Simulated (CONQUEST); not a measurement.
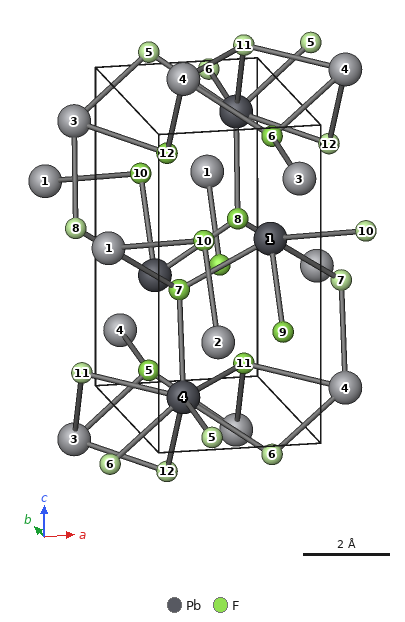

Figure 1. The input geometry (ball-and-stick view of the cell of the calculation, seen slightly off an axis; neighbours outside the cell are drawn fainter; atoms are numbered from 1 in the order of the input).

PbF2: converge calculation

System: PbF2 (P1, 12 atoms in the cell).
Method: Kohn-Sham DFT of a periodic cell, PBE, PseudoDojo NC PBE, no spin polarisation (CONQUEST 1.3).

The structure derives from a Materials Project entry. It belongs to a series of runs on one base structure; here: grid_cutoff = 130.

The input
```
IO.Title PbF2
IO.Coordinates coords.dat
IO.FractionalAtomicCoords T
IO.Iprint 2
IO.Iprint_init 1
General.NumberOfSpecies 2
General.PseudopotentialType hamann
AtomMove.TypeOfRun static
AtomMove.FullStress T
Grid.GridCutoff 130
DM.SolutionMethod diagon
Diag.MPMesh T
Diag.GammaCentred T
Diag.MPMeshX 5
Diag.MPMeshY 3
Diag.MPMeshZ 3
Diag.kT 0.00183747
minE.SCTolerance 1e-6
SC.MaxIters 100
IO.AtomChargeOutput T
%block ChemicalSpeciesLabel
1 207.200 Pb
2 19.000 F
%endblock
```

Hardware: 1 thread of Intel Xeon (Sapphire Rapids), 16 GiB of memory available, shared host.

Run as:
```bash
OMP_NUM_THREADS=1 Conquest
```

Log
```
Simulation cell dimensions:     7.3315 a0 x    12.1096 a0 x    14.4825 a0

      Atomic coordinates (a0)
         Atom         X         Y         Z  Species
            1    5.7283    2.8377    8.6877        1
            2    1.9455    8.9621    5.7021        1
            3    5.6626    9.1296   12.8923        1
            4    1.8444    3.0809    1.6391        1
            5    2.0521   10.5763    0.9631        2
            6    5.5404    1.7415   13.6394        2
            7    1.9752    4.4205    6.1937        2
            8    5.4282    7.8373    8.3527        2
            9    5.7083    0.3252    5.0772        2
           10    1.9376   11.6601    9.6584        2
           11    5.3026    6.1270    2.2114        2
           12    1.7378    5.7680   12.0779        2

         Monkhorst-Pack mesh:   5 x   3 x   3 gamma-centred
        This calculation includes non-local pseudopotentials,
         with a maximum core radius of      7.54117217

    Job title: PbF2
    Job to be run: static calculation

    Ground state search:
      Support functions represented with PAO basis
      1:1 PAO to SF mapping
      Non-spin-polarised electrons
      Solving for the K matrix using diagonalisation
      Using Fermi-Dirac smearing

    Integration grid size:     40 x   64 x   80

    Integration grid spacing:  0.183 a0 x 0.189 a0 x 0.181 a0

    Number of species:  2
    --------------------------------------------------------
    |   #  mass (au)  Charge (e)  SF Rad (a0)  NSF  Label  |
    --------------------------------------------------------
    |   1    207.200      14.000        7.758   18  Pb     |
    |   2     19.000       7.000        4.730   13  F      |
    --------------------------------------------------------
          SCF tolerance:                 0.00000100
          SCF iterations:               100

    The functional used will be GGA PBE96

           radial cut-off to be used is taken to be max PAO cut-off radius for this species:    7.541172

           greatest ang. mom. for making density from PAOs:  2

           radial cut-off to be used is taken to be max PAO cut-off radius for this species:    4.420713

           greatest ang. mom. for making density from PAOs:  2
    Minimum blocs/proc is     3200. Maximum blocs/proc is     3200
    set_atom_dens: In set_atomic_density, electrons :     112.000000000000
 matrix_size & matrix_size_padH =          176         176

    Screened ion int: energy:    -379.766535033400 Ha

    new_SC_potl: Starting.  Tolerance:  0.10000E-05

    PulayMixSC: Starting Pulay mixing, A_up =  0.500 A_dn =  0.500
    PulayMixSC: Spin non-polarised calculation.
          Harris-Foulkes Energy            :      -479.248741975284020 Ha
          (TS=0 as O(N) or entropic contribution is negligible)
          DFT Total Energy                 :      -478.672285420386686 Ha
          Total number of electrons        :       111.999999999998010
    PulayMixSC: Pulay iteration     1 residual:              0.30875E-02
          Harris-Foulkes Energy            :      -479.061964627435827 Ha
          (TS=0 as O(N) or entropic contribution is negligible)
          DFT Total Energy                 :      -478.948104966713913 Ha
          Total number of electrons        :       112.000023173307326
    PulayMixSC: Pulay iteration     2 residual:              0.21941E-02
          Harris-Foulkes Energy            :      -479.025479750846102 Ha
          (TS=0 as O(N) or entropic contribution is negligible)
          DFT Total Energy                 :      -479.022841645653614 Ha
          Total number of electrons        :       112.000032227491005
    PulayMixSC: Pulay iteration     3 residual:              0.60161E-03
          Harris-Foulkes Energy            :      -479.024847331213095 Ha
          (TS=0 as O(N) or entropic contribution is negligible)
          DFT Total Energy                 :      -479.020766473866900 Ha
          Total number of electrons        :       112.000047881997247
    PulayMixSC: Pulay iteration     4 residual:              0.28652E-03
          Harris-Foulkes Energy            :      -479.023840901110134 Ha
          (TS=0 as O(N) or entropic contribution is negligible)
          DFT Total Energy                 :      -479.023678286899553 Ha
          Total number of electrons        :       112.000050197623295
    PulayMixSC: Pulay iteration     5 residual:              0.49173E-04
          Harris-Foulkes Energy            :      -479.023780723999323 Ha
          (TS=0 as O(N) or entropic contribution is negligible)
          DFT Total Energy                 :      -479.023766702380158 Ha
          Total number of electrons        :       112.000049877622459
    PulayMixSC: Pulay iteration     6 residual:              0.17646E-04
          Harris-Foulkes Energy            :      -479.023777652378044 Ha
          (TS=0 as O(N) or entropic contribution is negligible)
          DFT Total Energy                 :      -479.023776138257062 Ha
          Total number of electrons        :       112.000049981395335
    PulayMixSC: Pulay iteration     7 residual:              0.65283E-05
          Harris-Foulkes Energy            :      -479.023777143788664 Ha
          (TS=0 as O(N) or entropic contribution is negligible)
          DFT Total Energy                 :      -479.023777182896197 Ha
          Total number of electrons        :       112.000049957581510
    PulayMixSC: Pulay iteration     8 residual:              0.26089E-05
          Harris-Foulkes Energy            :      -479.023777231791769 Ha
          (TS=0 as O(N) or entropic contribution is negligible)
          DFT Total Energy                 :      -479.023777237305410 Ha
          Total number of electrons        :       112.000049969696690
    PulayMixSC: Pulay iteration     9 residual:              0.11696E-05
          Harris-Foulkes Energy            :      -479.023777249064437 Ha
          (TS=0 as O(N) or entropic contribution is negligible)
          DFT Total Energy                 :      -479.023777232664088 Ha
          Total number of electrons        :       112.000049977859646
    PulayMixSC: Pulay iteration    10 residual:              0.71677E-06
    PulayMixSC: Reached SCF tolerance of  0.71677E-06 after     10 iterations
      | Number of electrons      =       112.000050
      |* band energy as 2Tr[K.H] =       -67.558771221163326 Ha
      |  screened ion-ion energy =      -379.766535033399919 Ha
      |  Ha correction           =        -2.457454812665262 Ha
      |  XC correction           =       -29.241030977272512 Ha
      |* Harris-Foulkes energy   =      -479.023777249064437 Ha
      |* DFT total energy        =      -479.023777232664088 Ha
      |  estimated accuracy      =        -0.000000016400350 Ha

    force: Forces on atoms (Ha/a0)
    force:  Atom   X              Y              Z
    force:     1  -0.0019648994   0.0071909415   0.0192244148
    force:     2  -0.0014439655   0.0101230729  -0.0014012093
    force:     3  -0.0007358433  -0.0062831708   0.0017329583
    force:     4  -0.0016131678  -0.0002306477  -0.0119955074
    force:     5  -0.0048952040  -0.0086205839   0.0053003426
    force:     6  -0.0008048800  -0.0012591641  -0.0091904750
    force:     7  -0.0008095649  -0.0049363578   0.0067542337
    force:     8   0.0068733961  -0.0036620855  -0.0069800191
    force:     9  -0.0022018787  -0.0062072448  -0.0072767974
    force:    10  -0.0007908334   0.0026917333  -0.0030827248
    force:    11   0.0065161673   0.0118459940   0.0054239672
    force:    12   0.0018210139  -0.0008392607   0.0016379162

    force: Maximum force :        0.01922441(Ha/a0) on atom         1 in z direction
    force: Force Residual:        0.01098084 Ha/a0
    force: Total stress:         -3.66209739    -0.10976589    -0.27343945 GPa
                            -0.10976589    -4.46600209    -0.77550470
                            -0.27343945    -0.77550470    -3.55483877
    force: Average pressure:      3.89431275 GPa

    force: Finished force
    get_E_and_F: Change in energy during last step of electronic optimisation: -0.17273E-07

    BIBLIOGRAPHY: Please consider citing the following references in the conquest.bib file

    CONQUEST:         Bowler2002pt, Miyazaki2004, Nakata2020
    Basis:            Bowler2019
    DM:               Bowler:2006xr
    Pseudopotentials: Hamann2013, Bowler2019
    XC functional:    Perdew1996
```

File coords.dat
```
    7.3314622967     0.0000000000     0.0000000000
    0.0000000000    12.1095614058     0.0000000000
    0.0000000000     0.0000000000    14.4824729261
12
  0.7813330000   0.2343390000   0.5998780000 1 T T T
  0.2653580000   0.7400870000   0.3937250000 1 T T T
  0.7723690000   0.7539130000   0.8902020000 1 T T T
  0.2515710000   0.2544170000   0.1131780000 1 T T T
  0.2799050000   0.8733840000   0.0665040000 2 T T T
  0.7556970000   0.1438130000   0.9417840000 2 T T T
  0.2694180000   0.3650440000   0.4276670000 2 T T T
  0.7403980000   0.6472000000   0.5767430000 2 T T T
  0.7786100000   0.0268570000   0.3505760000 2 T T T
  0.2642870000   0.9628860000   0.6669030000 2 T T T
  0.7232660000   0.5059670000   0.1526970000 2 T T T
  0.2370270000   0.4763200000   0.8339700000 2 T T T
```

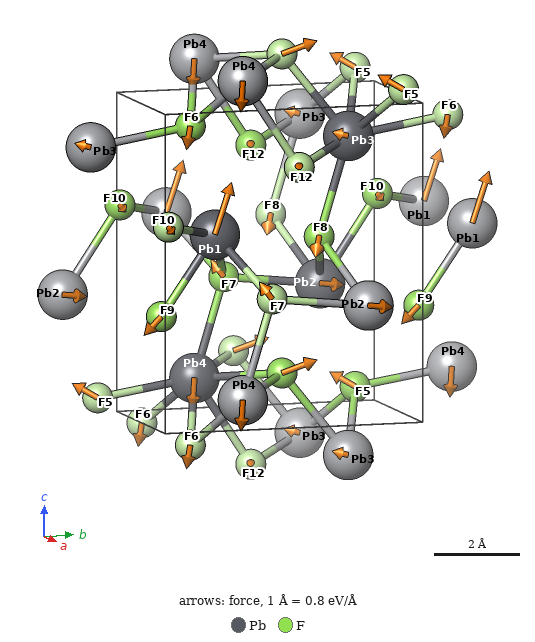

Figure 2. Forces on the atoms as orange arrows (ball-and-stick view of the cell of the calculation, seen slightly off an axis; neighbours outside the cell are drawn fainter; atoms are numbered from 1 in the order of the input). The largest act on Pb1 (1.06 eV/Å); F11 (0.75 eV/Å); Pb4 (0.62 eV/Å); F5 (0.58 eV/Å), among others. The geometry is not a stationary point of this energy.

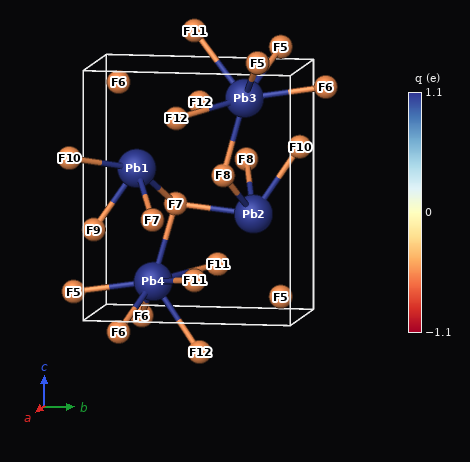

Figure 3. Mulliken charges, as the colour of each atom (ball-and-stick view of the cell of the calculation, seen slightly off an axis; bonded neighbours outside the cell are drawn too; atoms are numbered from 1 in the order of the input). By element: Pb +1.06 to +1.07 and F −0.54 to −0.52 e.

Key numbers

| quantity | value |
| --- | --- |
| outcome | converged |
| space group (tolerance 0.01 Å) | P1 (1) |
| electrons treated | 112 |
| free energy | −13034.9010 eV |
| Fermi energy of the self-consistent step | −3.389 eV |
| gap on the k-point mesh | 4.13 eV |
| pressure | 3.89 GPa |
| largest force (length of the vector) | 1.060 eV/Å |
| wall time | 76 s |
| peak memory | 1.2 GiB |

Remarks

Spin–orbit coupling is left out, which matters for Pb.
